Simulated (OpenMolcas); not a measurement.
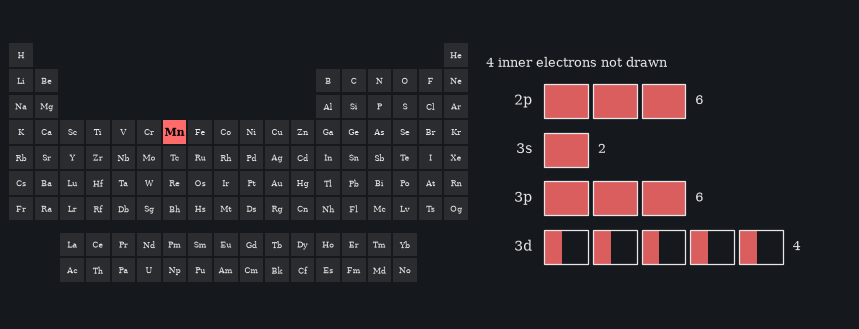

Left, the place of manganese in the periodic table; right, the outer shells of the leading configuration of the lowest level: a box for each of the 2l + 1 orbitals, shaded by the share of the shell that is filled, with the electron count at the right.

## Run report: Mn³⁺, multiconfigurational calculation (part 1 of 2)

- system: Mn³⁺, among 3 point charges of −3 e at 1.77 Å, trigonal planar (D3h), whose field is part of the energies.
- method: state-averaged CASSCF, active space 4 electrons in the shell 3d, basis ANO-RCC-VDZP, DKH2 scalar Hamiltonian, spin-orbit coupling by RASSI with atomic mean-field integrals (OpenMolcas)

### Input file
```
&GATEWAY
Coord
1

Mn 0.0 0.0 0.0
Basis=ANO-RCC-VDZP
Group=NoSym
NoMove
AngMom=0.0 0.0 0.0
AMFI
XField
3 Angstrom 0
1.770000 0.000000 0.000000 -3.000000
-0.885000 1.532865 0.000000 -3.000000
-0.885000 -1.532865 0.000000 -3.000000
&SEWARD
&RASSCF
FileOrb=start.orb
Symmetry=1
Spin=5
nActEl=4 0 0
Inactive=9
Ras2=5
CIRoot=5 5 1
SDav=5
CIMx=300
Iter=120 100
PrWF=0.3
OrbListing=Nothing
MaxOrb=0
>>> COPY $Project.JobIph JOB001
&RASSCF
FileOrb=start.orb
Symmetry=1
Spin=3
nActEl=4 0 0
Inactive=9
Ras2=5
CIRoot=45 45 1
SDav=45
CIMx=300
Iter=120 100
PrWF=0.3
OrbListing=Nothing
MaxOrb=0
>>> COPY $Project.JobIph JOB002
&RASSCF
FileOrb=start.orb
Symmetry=1
Spin=1
nActEl=4 0 0
Inactive=9
Ras2=5
CIRoot=50 50 1
SDav=50
CIMx=300
Iter=120 100
PrWF=0.3
OrbListing=Nothing
MaxOrb=0
>>> COPY $Project.JobIph JOB003
&RASSI
NrOfJobIphs=3 5 45 50
1 2 3 4 5
1 2 3 4 5 6 7 8 9 10 11 12 13 14 15 16 17 18 19 20 21 22 23 24 25 26 27
28 29 30 31 32 33 34 35 36 37 38 39 40 41 42 43 44 45
1 2 3 4 5 6 7 8 9 10 11 12 13 14 15 16 17 18 19 20 21 22 23 24 25 26 27
28 29 30 31 32 33 34 35 36 37 38 39 40 41 42 43 44 45 46 47 48 49 50
IphNames
JOB001
JOB002
JOB003
EJob
SpinOrbit
DIPRint=1.0
SOCoupling=1000.0
Subsets=2
Property=9
'ANGMOM' 1 'ANGMOM' 2 'ANGMOM' 3 'MLTPL  1' 1 'MLTPL  1' 2 'MLTPL  1' 3
'AMFI' 1 'AMFI' 2 'AMFI' 3
SOProperty=3
'ANGMOM' 1 'ANGMOM' 2 'ANGMOM' 3
```

The file start.orb holds starting orbitals from an earlier step. A driver script formed the levels outside the program, from RASSI's spin-orbit matrix and the active-space energies, averaged over the components of each term or state.

Hardware: 1 CPU thread, shared host.

Command:
```bash
OMP_NUM_THREADS=1 MOLCAS_MEM=1689 MOLCAS_PROJECT=a pymolcas a.inp > a.log  # once for each step of the input, in one work folder
```

### The program's output (extracts)
```
--- SEWARD ---
Basis set label: MN.ANO-RCC...5S4P2D1F.

      Electronic valence basis set:
      ------------------
      Associated Effective Charge  25.000000 au
      Associated Actual Charge     25.000000 au
      Nuclear Model: Point charge

      Shell  nPrim  nBasis  Cartesian Spherical Contaminant
         s      21       5        X
         p      15       4        X
         d      10       2                 X
         f       6       1                 X
                  Relativistic Douglas-Kroll-Hess integrals:
                    - DKH order of Hamiltonian: 2
                    - DKH order of Properties : 0
                  Atomic mean-field integrals
--- RASSCF ---
Wave function specifications:
      -----------------------------

      Number of closed shell electrons          18
      Number of electrons in active shells       4
      Max number of holes in RAS1 space          0
      Max nr of electrons in RAS3 space          0
      Number of inactive orbitals                9
      Number of active orbitals                  5
      Number of secondary orbitals              20
      Spin quantum number                      2.0
      State symmetry                             1
Orbital specifications:
      -----------------------

      Symmetry species                           1
                                                 a
      Frozen orbitals                            0
      Inactive orbitals                          9
      Active orbitals                            5
      RAS1 orbitals                              0
      RAS2 orbitals                              5
      RAS3 orbitals                              0
      Secondary orbitals                        20
      Deleted orbitals                           0
      Number of basis functions                 34
      Number of CSFs                             5
      Number of root(s) required                 5
      Iter CI   SX   CI       RASSCF       Energy    max ROT     max BLB   max BLB  Level Ln srch  Step   QN
          iter iter root      energy       change     param      element    value   shift minimum  type update
 Nr of preliminary CI iterations:   1
      Total energies have been shifted. Add                -1000.00 au
        1   1    9    0  -163.30783296    0.00E+00  -1.72E-01*   7  20 1 -3.62E-01*  0.21   0.00    SX    NO
        2   1    9    0  -163.49000929   -1.82E-01* -7.02E-02    9  22 1  2.03E-01*  0.44   0.00    SX    NO
        3   1    8    0  -163.50772935   -1.77E-02* -1.78E-02    7  20 1 -4.97E-02*  0.34   0.00    SX    NO
        4   1    8    0  -163.50965756   -1.93E-03* -1.18E-02    9  22 1  2.14E-02*  0.38   0.00    SX    NO
        5   1    8    0  -163.50995095   -2.93E-04* -1.88E-03    8  21 1 -8.29E-03*  0.36   0.79    QN   YES
        6   1    7    0  -163.50999938   -4.84E-05*  1.66E-03    8  21 1 -1.06E-03*  0.36   1.20    QN   YES
        7   1    6    0  -163.51000335   -3.98E-06* -5.18E-04   12  25 1 -2.65E-04*  0.37   1.20    QN   YES
        8   1    6    0  -163.51000357   -2.19E-07* -3.79E-05   12  25 1 -3.64E-05   0.36   1.07    QN   YES
        9   1    5    0  -163.51000358   -2.98E-09   3.26E-06    9  19 1  5.49E-06   0.36   1.12    QN   YES
      Convergence after  9 iterations
       10   1    5    0  -163.51000358   -8.80E-11   3.26E-06    7  14 1 -1.49E-06   0.36   1.12    QN   YES
      Natural orbitals and occupation numbers for root  1
      sym 1:   1.000000   1.000000   1.000000   1.000000  -0.000000
      Natural orbitals and occupation numbers for root  2
      sym 1:   0.000000   1.000000   1.000000   1.000000   1.000000
      Natural orbitals and occupation numbers for root  3
      sym 1:   1.000000   1.000000   1.000000   0.000000   1.000000
::    RASSCF root number  1 Total energy:  -1163.55589489
::    RASSCF root number  2 Total energy:  -1163.55589489
::    RASSCF root number  3 Total energy:  -1163.48720141
::    RASSCF root number  4 Total energy:  -1163.48720141
::    RASSCF root number  5 Total energy:  -1163.46382529
--- RASSCF ---
Wave function specifications:
      -----------------------------

      Number of closed shell electrons          18
      Number of electrons in active shells       4
      Max number of holes in RAS1 space          0
      Max nr of electrons in RAS3 space          0
      Number of inactive orbitals                9
      Number of active orbitals                  5
      Number of secondary orbitals              20
      Spin quantum number                      1.0
      State symmetry                             1
Orbital specifications:
      -----------------------

      Symmetry species                           1
                                                 a
      Frozen orbitals                            0
      Inactive orbitals                          9
      Active orbitals                            5
      RAS1 orbitals                              0
      RAS2 orbitals                              5
      RAS3 orbitals                              0
      Secondary orbitals                        20
      Deleted orbitals                           0
      Number of basis functions                 34
      Number of CSFs                            45
      Number of root(s) required                45
      Iter CI   SX   CI       RASSCF       Energy    max ROT     max BLB   max BLB  Level Ln srch  Step   QN
          iter iter root      energy       change     param      element    value   shift minimum  type update
 Nr of preliminary CI iterations:   1
      Total energies have been shifted. Add                -1000.00 au
        1   1    9    0  -163.34934384    0.00E+00   1.79E-02   10  23 1 -1.86E-02*  0.34   0.00    SX    NO
        2   1    8    0  -163.35067510   -1.33E-03* -3.06E-03    7  22 1 -2.02E-02*  0.32   0.00    SX    NO
        3   1    8    0  -163.35081422   -1.39E-04*  2.60E-03    8  21 1  3.70E-03*  0.33   0.00    SX    NO
        4   1    7    0  -163.35083408   -1.99E-05* -6.71E-04    7  22 1 -2.77E-03*  0.32   0.00    SX    NO
        5   1    7    0  -163.35083730   -3.22E-06* -3.11E-04    7  22 1  8.77E-04*  0.32   0.72    QN   YES
        6   1    6    0  -163.35083798   -6.75E-07* -6.05E-05    9  20 1 -3.71E-05   0.32   1.03    QN   YES
        7   1    5    0  -163.35083798   -7.39E-09  -2.54E-05    8  21 1 -1.64E-05   0.32   1.37    QN   YES
      Convergence after  7 iterations
        8   1    5    0  -163.35083798   -7.06E-10  -2.54E-05    7  19 1 -9.70E-07   0.32   1.37    QN   YES
      Natural orbitals and occupation numbers for root  1
      sym 1:   0.289792   0.289792   1.650221   0.885097   0.885097
      Natural orbitals and occupation numbers for root  2
      sym 1:   0.519707   0.519707   1.801102   0.579742   0.579742
      Natural orbitals and occupation numbers for root  3
      sym 1:   0.519266   0.519266   1.801596   0.579936   0.579936
::    RASSCF root number  1 Total energy:  -1163.45786757
::    RASSCF root number  2 Total energy:  -1163.45693694
::    RASSCF root number  3 Total energy:  -1163.45682573
::    RASSCF root number  4 Total energy:  -1163.44865150
::    RASSCF root number  5 Total energy:  -1163.44865150
::    RASSCF root number  6 Total energy:  -1163.44642583
::    RASSCF root number  7 Total energy:  -1163.44642583
::    RASSCF root number  8 Total energy:  -1163.43883038
::    RASSCF root number  9 Total energy:  -1163.43883038
::    RASSCF root number 10 Total energy:  -1163.43766501
::    RASSCF root number 11 Total energy:  -1163.43766501
::    RASSCF root number 12 Total energy:  -1163.42533612
::    RASSCF root number 13 Total energy:  -1163.41479626
::    RASSCF root number 14 Total energy:  -1163.41479626
::    RASSCF root number 15 Total energy:  -1163.40737676
::    RASSCF root number 16 Total energy:  -1163.40652855
::    RASSCF root number 17 Total energy:  -1163.40627292
::    RASSCF root number 18 Total energy:  -1163.39518648
::    RASSCF root number 19 Total energy:  -1163.39518648
::    RASSCF root number 20 Total energy:  -1163.38490491
::    RASSCF root number 21 Total energy:  -1163.38382506
::    RASSCF root number 22 Total energy:  -1163.38382506
::    RASSCF root number 23 Total energy:  -1163.38028079
::    RASSCF root number 24 Total energy:  -1163.38028079
::    RASSCF root number 25 Total energy:  -1163.36989032
::    RASSCF root number 26 Total energy:  -1163.36989032
::    RASSCF root number 27 Total energy:  -1163.35256212
::    RASSCF root number 28 Total energy:  -1163.35232210
::    RASSCF root number 29 Total energy:  -1163.34471435
::    RASSCF root number 30 Total energy:  -1163.34471435
--- RASSCF ---
Wave function specifications:
      -----------------------------

      Number of closed shell electrons          18
      Number of electrons in active shells       4
      Max number of holes in RAS1 space          0
      Max nr of electrons in RAS3 space          0
      Number of inactive orbitals                9
      Number of active orbitals                  5
      Number of secondary orbitals              20
      Spin quantum number                      0.0
      State symmetry                             1
Orbital specifications:
      -----------------------

      Symmetry species                           1
                                                 a
      Frozen orbitals                            0
      Inactive orbitals                          9
      Active orbitals                            5
      RAS1 orbitals                              0
      RAS2 orbitals                              5
      RAS3 orbitals                              0
      Secondary orbitals                        20
      Deleted orbitals                           0
      Number of basis functions                 34
      Number of CSFs                            50
      Number of root(s) required                50
      Iter CI   SX   CI       RASSCF       Energy    max ROT     max BLB   max BLB  Level Ln srch  Step   QN
          iter iter root      energy       change     param      element    value   shift minimum  type update
 Nr of preliminary CI iterations:   1
      Total energies have been shifted. Add                -1000.00 au
        1   1    9    0  -163.27200793    0.00E+00  -7.96E-03   10  23 1 -9.78E-03*  0.31   0.00    SX    NO
        2   1    8    0  -163.27234282   -3.35E-04*  1.40E-03    7  22 1 -1.05E-02*  0.30   0.00    SX    NO
        3   1    8    0  -163.27238088   -3.81E-05*  1.06E-03    7  22 1  2.26E-03*  0.31   0.00    SX    NO
        4   1    7    0  -163.27238696   -6.08E-06*  3.57E-04    7  22 1 -1.61E-03*  0.30   0.00    SX    NO
        5   1    7    0  -163.27238808   -1.11E-06* -1.27E-04    7  22 1  5.73E-04*  0.30   0.70    QN   YES
        6   1    6    0  -163.27238834   -2.69E-07* -1.45E-05    8  21 1 -1.97E-05   0.30   1.02    QN   YES
        7   1    5    0  -163.27238835   -1.47E-09  -5.34E-06    9  20 1 -7.47E-06   0.30   1.37    QN   YES
      Convergence after  7 iterations
        8   1    5    0  -163.27238835   -1.27E-10  -5.34E-06    7  19 1 -2.49E-07   0.30   1.37    QN   YES
      Natural orbitals and occupation numbers for root  1
      sym 1:   0.310587   0.310587   1.161148   1.108839   1.108839
      Natural orbitals and occupation numbers for root  2
      sym 1:   0.209975   0.288120   0.978362   1.486616   1.036927
      Natural orbitals and occupation numbers for root  3
      sym 1:   0.209345   0.288817   1.036860   0.978362   1.486616
::    RASSCF root number  1 Total energy:  -1163.41146971
::    RASSCF root number  2 Total energy:  -1163.40840333
::    RASSCF root number  3 Total energy:  -1163.40840333
::    RASSCF root number  4 Total energy:  -1163.40180823
::    RASSCF root number  5 Total energy:  -1163.40180823
::    RASSCF root number  6 Total energy:  -1163.38540111
::    RASSCF root number  7 Total energy:  -1163.38278451
::    RASSCF root number  8 Total energy:  -1163.38271834
::    RASSCF root number  9 Total energy:  -1163.38180732
::    RASSCF root number 10 Total energy:  -1163.38180732
::    RASSCF root number 11 Total energy:  -1163.37840457
::    RASSCF root number 12 Total energy:  -1163.37840457
::    RASSCF root number 13 Total energy:  -1163.37767993
::    RASSCF root number 14 Total energy:  -1163.37767993
::    RASSCF root number 15 Total energy:  -1163.35341376
::    RASSCF root number 16 Total energy:  -1163.35339421
::    RASSCF root number 17 Total energy:  -1163.34986979
::    RASSCF root number 18 Total energy:  -1163.34986979
::    RASSCF root number 19 Total energy:  -1163.33540799
::    RASSCF root number 20 Total energy:  -1163.33243954
::    RASSCF root number 21 Total energy:  -1163.33243954
::    RASSCF root number 22 Total energy:  -1163.32152483
::    RASSCF root number 23 Total energy:  -1163.32152483
::    RASSCF root number 24 Total energy:  -1163.32093736
::    RASSCF root number 25 Total energy:  -1163.31390138
::    RASSCF root number 26 Total energy:  -1163.31390138
::    RASSCF root number 27 Total energy:  -1163.30693537
::    RASSCF root number 28 Total energy:  -1163.30693217
::    RASSCF root number 29 Total energy:  -1163.28547566
::    RASSCF root number 30 Total energy:  -1163.28547565
```

(Continued in part 2.) Outcome of the run: converged.

Time and hardware: the OpenMolcas run behind this took 19 s (wall time) on one thread (processor not recorded).
